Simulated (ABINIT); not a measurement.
# Lattice vibrations of Rh along high-symmetry lines

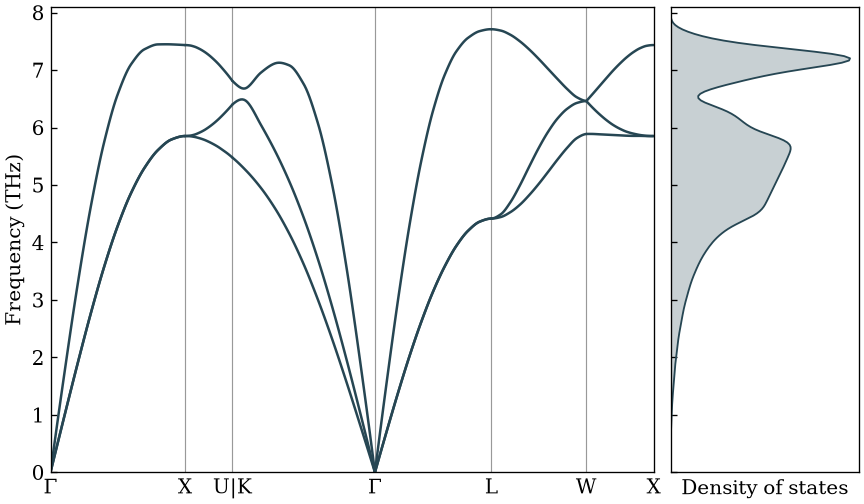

Rhodium (Rh), cubic, space group Fm3̄m (No. 225), with a = 3.757 Å. Frequencies computed with LDA in ABINIT from force constants that density-functional perturbation theory gave on 4 × 4 × 4 wavevectors (a plane-wave cutoff of 1088 eV and 12 × 12 × 12 k-points), at the computed lattice constants. The density of states is smoothed a little.

There is one atom in the primitive cell, so all three branches are acoustic. Half of the modes lie below 5.58 THz, and the density of states is highest near 7.20 THz. The slopes of the acoustic branches next to Γ give speeds of sound towards X of 3.6 km/s for the two transverse waves and 6.3 km/s for the longitudinal one. Along Γ–X, for example, the two lowest branches coincide: they are the transverse acoustic pair, which reaches 5.85 THz at X.

| point | frequencies (THz) |
| --- | --- |
| Γ | 0.00 (3×) |
| X | 5.85 (2×), 7.43 |
| U, K | 5.48, 6.40, 6.81 |
| L | 4.42 (2×), 7.71 |
| W | 5.89, 6.46 (2×) |

Measured cost of this study's runs, whether or not they are used above (ABINIT, LDA, Rh, 1 atom, k-mesh 12×12×12, cutoff 40 Ha), on shared hosts:

| run | q-mesh | hardware | wall time |
| --- | --- | --- | --- |
| single point | – | 8 MPI ranks of Arm Neoverse V2 | 5.6 s |
| phonons by linear response | 4×4×4 | 8 MPI ranks of Arm Neoverse V2 | 22 min |
| phonon dispersion | 4×4×4 | 1 thread of Arm Neoverse V2 | 0.53 s |

Each time is that of one step. Some steps read the files of earlier runs, which need not all be listed here.
